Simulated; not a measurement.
**Si₃₂CO: single-point calculation (part 1 of 2)**

System: Si₃₂CO (slab, 34 atoms in the cell).
Method: DFT PBE+D3(BJ), scalar-relativistic, plane waves, PAW, PAW set soft_1, no spin polarisation.

The structure derives from a Materials Project entry. Figures and captions count atoms from 1; the log counts them from 0 in places.

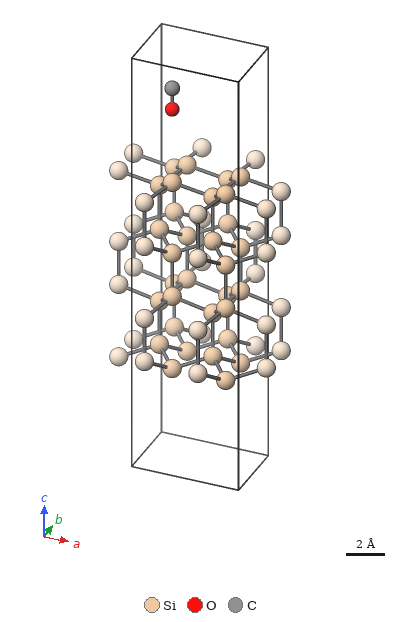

Fig. 1: The structure as given in the input (ball-and-stick view of the cell of the calculation, with the vacuum cut short, seen slightly off an axis; neighbours outside the cell are drawn fainter). An atom can appear more than once, as a periodic image. Near neighbours in the periodic cell (some may lie outside the picture): Si has 3 Si at 2.31 to 2.34 Å; Si has 4 Si at 2.31 to 2.41 Å; O has 1 C at 1.15 Å; C has 1 O at 1.15 Å.

Input:
```yaml
crystal:
  lattice:
    - [7.6310340454, 0.0, 0.0]
    - [-3.8155170227, 6.6086693404, 0.0]
    - [0.0, 0.0, 29.3374811996]
  atoms:
    - { symbol: Si, position: [0.3333333333, 0.1666666667, 0.1363443567] }
    - { symbol: Si, position: [0.3333333333, 0.6666666667, 0.1363443567] }
    - { symbol: Si, position: [0.8333333333, 0.1666666667, 0.1363443567] }
    - { symbol: Si, position: [0.8333333333, 0.6666666667, 0.1363443567] }
    - { symbol: Si, position: [0.1666666667, 0.3333333333, 0.1634995676] }
    - { symbol: Si, position: [0.1666666667, 0.8333333333, 0.1634995676] }
    - { symbol: Si, position: [0.6666666667, 0.3333333333, 0.1634995676] }
    - { symbol: Si, position: [0.6666666667, 0.8333333333, 0.1634995676] }
    - { symbol: Si, position: [0.1666666667, 0.3333333333, 0.2439360027] }
    - { symbol: Si, position: [0.1666666667, 0.8333333333, 0.2439360027] }
    - { symbol: Si, position: [0.6666666667, 0.3333333333, 0.2439360027] }
    - { symbol: Si, position: [0.6666666667, 0.8333333333, 0.2439360027] }
    - { symbol: Si, position: [0.3333333333, 0.1666666667, 0.2710912136] }
    - { symbol: Si, position: [0.3333333333, 0.6666666667, 0.2710912136] }
    - { symbol: Si, position: [0.8333333333, 0.1666666667, 0.2710912136] }
    - { symbol: Si, position: [0.8333333333, 0.6666666667, 0.2710912136] }
    - { symbol: Si, position: [0.3333333333, 0.1666666667, 0.3513875958] }
    - { symbol: Si, position: [0.3333333333, 0.6666666667, 0.3513875958] }
    - { symbol: Si, position: [0.8333333333, 0.1666666667, 0.3513875958] }
    - { symbol: Si, position: [0.8333333333, 0.6666666667, 0.3513875958] }
    - { symbol: Si, position: [0.1666666667, 0.3333333333, 0.378141259] }
    - { symbol: Si, position: [0.1666666667, 0.8333333333, 0.378141259] }
    - { symbol: Si, position: [0.6666666667, 0.3333333333, 0.378141259] }
    - { symbol: Si, position: [0.6666666667, 0.8333333333, 0.378141259] }
    - { symbol: Si, position: [0.1666666667, 0.3333333333, 0.4602016109] }
    - { symbol: Si, position: [0.1666666667, 0.8333333333, 0.4602016109] }
    - { symbol: Si, position: [0.6666666667, 0.3333333333, 0.4602016109] }
    - { symbol: Si, position: [0.6666666667, 0.8333333333, 0.4602016109] }
    - { symbol: Si, position: [0.3333333333, 0.1666666667, 0.4835957492] }
    - { symbol: Si, position: [0.3333333333, 0.6666666667, 0.4835957492] }
    - { symbol: Si, position: [0.8333333333, 0.1666666667, 0.4835957492] }
    - { symbol: Si, position: [0.8333333333, 0.6666666667, 0.4835957492] }
    - { symbol: O, position: [0.3333333333, 0.1666666667, 0.6199401058] }
    - { symbol: C, position: [0.3333333333, 0.1666666667, 0.6591391084] }
basis:
  ecutwfc: 420
kpoints:
  mp_grid: { grid: [6, 6, 1] }
hamiltonian:
  xc: pbe
  pseudopotentials: { kind: paw, paw: { folder: soft_1 } }
  dispersion: d3bj
scf:
  occupations: { method: gaussian, width: 0.05 }
output:
  forces: true
  eigenvalues: true
  write_density: true
  write_potential: true
  elf: true
  volumetric_format: npy
efield:
  axis: 3
  dipole_correction: true
  ramp_width: 0.04
```

Run on 2 threads of Arm Neoverse V2, 24 GiB of memory available, shared host.

Command:
```bash
dft run input.yaml --threads 2 --pin off --max-ram 6144MiB --backend cpu --events-out ev --progress --plain --runs-dir out
```

What the program printed:
```
Engine: dft, aarch64-unknown-linux-gnu
Pseudopotentials: kind: paw
Pseudopotential: Si, paw, valence charge 4, recommended cutoff 420 eV (normal), [file]
Pseudopotential: O, paw, valence charge 6, recommended cutoff 420 eV (normal), [file]
Pseudopotential: C, paw, valence charge 4, recommended cutoff 420 eV (normal), [file]
Functional definition: PBE
  parameter kappa = 0.804
  parameter beta = 0.06672455060314922
  exchange = pbe_x(kappa = kappa, mu = beta*pi^2/3)
  correlation = pbe_c(beta = beta)
Crystal: 34 atoms, lattice volume = 1479.518 Å³
Basis set: ecut = 420 eV, 28941 PW (Γ), exchange–correlation on 108×108×400 points (8 copies of the dense FFT grid, shifted against one another)
Bands: 103, of which v1, the nominal top of the filled ones, is band 69 counted from 1 (68 counted from 0)
Symmetry: 6 space group operations
Space group: P3m1 (ITA 156), of the structure as read, at distance tolerance 1.1e-4 Å
k-points: 7 of 36 (time reversal used)
Non-local potential: Si, projectors of the file, l = 0: 2, l = 1: 2, l = 2: 1
Non-local potential: O, projectors of the file, l = 0: 2, l = 1: 2, l = 2: 1
Non-local potential: C, projectors of the file, l = 0: 2, l = 1: 2, l = 2: 1
PAW form: soft (Blöchl's): semilocal exchange-correlation on the pseudo side does not see the compensation charge
PAW one-centre angular grid: Si, 110 points (default); XC on 64 Gauss nodes
PAW one-centre angular grid: O, 110 points (default); XC on 64 Gauss nodes
PAW one-centre angular grid: C, 110 points (default); XC on 64 Gauss nodes
Initial wavefunctions: pseudopotential atomic-orbital guess
Functional: x = pbe(κ = 0.804, μ = 0.2195149727645171), c = pbe(β = 0.06672455060314922)
SCF iter   1: F=—  HF=-21165.337412 eV  |F-HF|=—  |Δ(HF+E_count)|=         —  Δρ=3.33e-2  dr2=2.16e1  ethr=3.10e-3  p=-0.000 e·Å  D=-1.99e-8 V/Å  ΔV_dip=0.00 eV  dr2_dipole=2.11e0  V_vac-E_F(+/−)=6.34/6.34 eV  ⟨swp⟩=8.3  Hψ=4204  notcnv=0  defer=35
efield: sawtooth ramp at fractional position 0.8777 (placed from the atoms, in the widest stretch of the axis that holds none; the zero of the levels goes with the place), width 0.0400; the density the first Hamiltonian is built on has a dipole p = -0.000 e·Å; the dipole correction subtracts the counter field D = -1.99e-8 V/Å, which shifts the + side's vacuum level by +0.00 eV against the − side's; the planar-averaged density in the ramp window peaks in size at 2.2e-7 e/Å³
preconditioner: auto → LDOS  [metal: Δε(μ)=0.029 eV  Ē_g=7.808 eV  σ=0.050 eV  W_gap=0.32  n_scr=148 (ndim 8)  ℏωp=11.3 eV  f_vac=0.466  D(μ)=20.63/eV (n_scr^D=80)  β→1.0]
SCF iter   2: F=—  HF=-21163.359173 eV  |F-HF|=—  |Δ(HF+E_count)|=    1.98e0  Δρ=2.92e-2  dr2=1.47e1  ethr=3.10e-3  p=0.210 e·Å  D=2.57e-2 V/Å  ΔV_dip=-0.75 eV  dr2_dipole=8.31e-1  V_vac-E_F(+/−)=4.76/5.52 eV  ⟨swp⟩=3.0  Hψ=1911  notcnv=0  defer=182
SCF iter   3: F=—  HF=-21165.391166 eV  |F-HF|=—  |Δ(HF+E_count)|=    2.03e0  Δρ=3.44e-2  dr2=1.79e1  ethr=3.10e-3  p=-0.412 e·Å  D=-5.04e-2 V/Å  ΔV_dip=1.48 eV  dr2_dipole=1.76e-1  V_vac-E_F(+/−)=6.95/5.47 eV  ⟨swp⟩=4.0  Hψ=2235  notcnv=0  defer=180
SCF iter   4: F=—  HF=-21161.653478 eV  |F-HF|=—  |Δ(HF+E_count)|=    3.74e0  Δρ=1.38e-2  dr2=3.71e0  ethr=3.10e-3  p=-0.176 e·Å  D=-2.16e-2 V/Å  ΔV_dip=0.63 eV  dr2_dipole=2.42e-2  V_vac-E_F(+/−)=5.99/5.35 eV  ⟨swp⟩=3.0  Hψ=1154  notcnv=0  defer=180
SCF iter   5: F=—  HF=-21160.922433 eV  |F-HF|=—  |Δ(HF+E_count)|=   7.31e-1  Δρ=1.68e-3  dr2=2.79e-1  ethr=2.69e-3  p=0.049 e·Å  D=5.95e-3 V/Å  ΔV_dip=-0.17 eV  dr2_dipole=7.70e-3  V_vac-E_F(+/−)=4.90/5.08 eV  ⟨swp⟩=2.7  Hψ=883  notcnv=0  defer=180
SCF iter   6: F=—  HF=-21160.902471 eV  |F-HF|=—  |Δ(HF+E_count)|=   2.00e-2  Δρ=1.09e-3  dr2=5.82e-2  ethr=2.02e-4  p=0.036 e·Å  D=4.41e-3 V/Å  ΔV_dip=-0.13 eV  dr2_dipole=2.77e-3  V_vac-E_F(+/−)=4.78/4.91 eV  ⟨swp⟩=2.3  Hψ=1293  notcnv=0  defer=184
SCF iter   7: F=—  HF=-21160.894916 eV  |F-HF|=—  |Δ(HF+E_count)|=   7.56e-3  Δρ=2.55e-4  dr2=4.88e-3  ethr=4.22e-5  p=0.015 e·Å  D=1.84e-3 V/Å  ΔV_dip=-0.05 eV  dr2_dipole=5.21e-4  V_vac-E_F(+/−)=4.79/4.84 eV  ⟨swp⟩=2.0  Hψ=1022  notcnv=0  defer=184
SCF iter   8: F=—  HF=-21160.894795 eV  |F-HF|=—  |Δ(HF+E_count)|=   1.21e-4  Δρ=1.89e-4  dr2=1.26e-3  ethr=3.53e-6  p=0.005 e·Å  D=6.21e-4 V/Å  ΔV_dip=-0.02 eV  dr2_dipole=1.02e-4  V_vac-E_F(+/−)=4.80/4.82 eV  ⟨swp⟩=3.1  Hψ=1264  notcnv=0  defer=184
SCF iter   9: F=—  HF=-21160.894681 eV  |F-HF|=—  |Δ(HF+E_count)|=   1.14e-4  Δρ=7.38e-5  dr2=1.62e-4  ethr=9.12e-7  p=0.009 e·Å  D=1.05e-3 V/Å  ΔV_dip=-0.03 eV  dr2_dipole=2.32e-6  V_vac-E_F(+/−)=4.78/4.81 eV  ⟨swp⟩=2.1  Hψ=987  notcnv=0  defer=184
SCF iter  10: F=—  HF=-21160.894657 eV  |F-HF|=—  |Δ(HF+E_count)|=   2.36e-5  Δρ=2.80e-5  dr2=3.46e-5  ethr=1.18e-7  p=0.007 e·Å  D=8.68e-4 V/Å  ΔV_dip=-0.03 eV  dr2_dipole=5.01e-7  V_vac-E_F(+/−)=4.79/4.82 eV  ⟨swp⟩=2.0  Hψ=1025  notcnv=0  defer=184
SCF iter  11: F=—  HF=-21160.894203 eV  |F-HF|=—  |Δ(HF+E_count)|=   4.55e-4  Δρ=8.67e-6  dr2=6.74e-6  ethr=2.51e-8  p=0.006 e·Å  D=7.62e-4 V/Å  ΔV_dip=-0.02 eV  dr2_dipole=1.37e-6  V_vac-E_F(+/−)=4.79/4.82 eV  ⟨swp⟩=2.0  Hψ=1051  notcnv=0  defer=184
SCF iter  12: F=—  HF=-21160.894202 eV  |F-HF|=—  |Δ(HF+E_count)|=   5.56e-7  Δρ=4.51e-6  dr2=9.22e-7  ethr=4.88e-9  p=0.006 e·Å  D=7.24e-4 V/Å  ΔV_dip=-0.02 eV  dr2_dipole=2.57e-7  V_vac-E_F(+/−)=4.80/4.82 eV  ⟨swp⟩=2.0  Hψ=813  notcnv=0  defer=184
SCF iter  13: F=-21160.894202 eV  HF=-21160.894202 eV  |F-HF|=2.86e-8  |Δ(HF+E_count)|=   5.90e-9  Δρ=1.67e-6  dr2=9.38e-8  ethr=7.25e-11  p=0.006 e·Å  D=7.26e-4 V/Å  ΔV_dip=-0.02 eV  dr2_dipole=3.96e-10  V_vac-E_F(+/−)=4.80/4.82 eV  ⟨swp⟩=28.3  Hψ=8676  notcnv=0
SCF 1 converged in 13 iterations: F = -21160.894202 eV  dr2 = 9.38e-8
  greatest PAW one-centre occupation: 0.892 electrons in one spin orbital (limit 2), on the O atom at site 32 (counted from 0), in its partial waves of l = 0
```

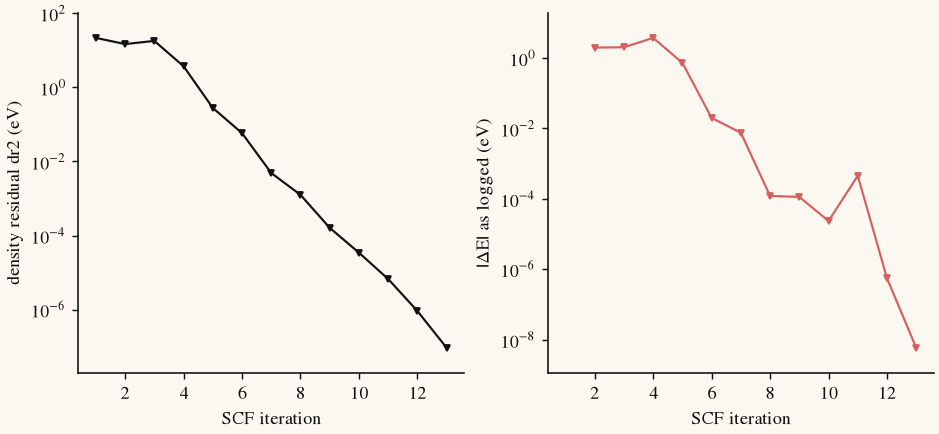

Fig. 2: Convergence of the self-consistent field: density residual dr2 and size of the energy change against the SCF iteration. The residual falls almost steadily, with no more than small rises.

```
WARN: The output density's exchange-correlation potential varies sharply where the density is thin. Do not read a vacuum level from v_tot or v_xc, or from such a field of the output density. On a cell that repeats whose density bears no net charge and no dipole along the vacuum's axis use v_es (v_loc + v_h of the components); under efield.dipole_correction with no amplitude use v_es + v_field, which holds any external_charges[].barrier, or the levels of the report's work_function block, which leave it out; under a non-zero efield.amplitude the vacuum is tilted and has no level; on a cell that repeats and bears such a dipole with no correction it is tilted too, and efield.dipole_correction with no amplitude gives each side of its ramp a level where efield: is served; in a cell that repeats whose density bears a net charge (total_charge, or a fill off its count) it is curved and has none; of a slab under crystal.periodic whose density bears no net charge use v_es, which has a level on each side, short of where the two are joined; of another it falls or rises all the way out and has none; of a slab beside external_charges read slab_vacuum_level instead, which it has where they leave it neutral. The grid or the basis barely resolves most such structure, and the values can differ between equally converged runs; as a rule a tighter scf.convergence.dr2_threshold does not remove it. Where the density itself ripples (under the LDA too) a higher basis.ecutwfc lessens it. The files hold the spikes' plane waves up to the density's cutoff. Files: v_tot_of_output_density and the like, and their columns of v_z.tsv (output.write_potential); v_xc_of_output_density and the like, and their columns of v_comp_z.tsv (output.write_potential_components). Measured: with its Gaussian average of σ = 0.25 Å subtracted twice, the exchange-correlation potential is over 0.1 eV at 3561 of the grid points where the equally averaged density (valence and model cores) is under 1e-3 e/Å³, and 0.874 eV at the most among them, at an averaged density of 9.3e-4 e/Å³. The input density's (outcome.potential() and, of a run that writes arrays, v_tot and v_xc) is over 0.1 eV, so measured, at 3635 points of its own thin density, 0.874 eV at the most. See output.write_potential in the manual, Limitations
SCF converged after 13 iterations
Free energy (F): -21160.894202 eV
Harris-Foulkes:  -21160.894202 eV  (|F-HF|=2.86e-8)
Internal energy: -21160.860619 eV  (E = F + TS)
E sigma→0 (E₀):  -21160.877411 eV
Entropy (-TS):   -0.033583 eV (-0.988 meV/atom)
Fermi energy:    0.107570 eV
Dipole field:    D = 0.000716 V/Å  (p = 0.005855 e·Å, saw-weighted, corrected)
Work function:   Φ+ = 4.7966 eV   Φ− = 4.8176 eV
Levels:          The Fermi level and band energies are counted from a zero that moves with the ramp; work functions are not
--- Per-component energies (eV) ---
  E_band       = -713.375099
  E_kinetic    = 1532.168494
  E_local      = -45488.470658  (includes V_loc(G=0)·N_el)
  E_nonlocal   = 810.935410
  E_hartree    = 22093.995328
  E_xc         = -1911.719679
  E_vxc        = -1657.852781  (∫ρ·V_xc dr)
  E_paw        = -16629.383309  (= ΣΔE_a)
  E_vpaw       = -98.340940  (= ΣTr[D̂ρ^β])
  E_aug_tail   = 0.002024  (compensation charges beyond the density's cutoff)
  E_efield     = 0.000002  (sawtooth field / dipole correction)
  E_vefield    = 0.183214  (∫n·V_field dr)
  E_ewald      = 18440.769975
  E_disp       = -9.158207  (pairwise vdW)
  E_smearing   = -0.033583  (= −TS)
  E_closure    = -0.000000  (closes the sum)
  Σ components = -21160.894202   (vs F -21160.894202, Δ=0.00e0)
```

The PBE+D3(BJ) single point behind this (34 atoms in its input) took 1.9 min on 2 threads of Arm Neoverse V2. The machine was shared, so the time is rough. The program was a development build.
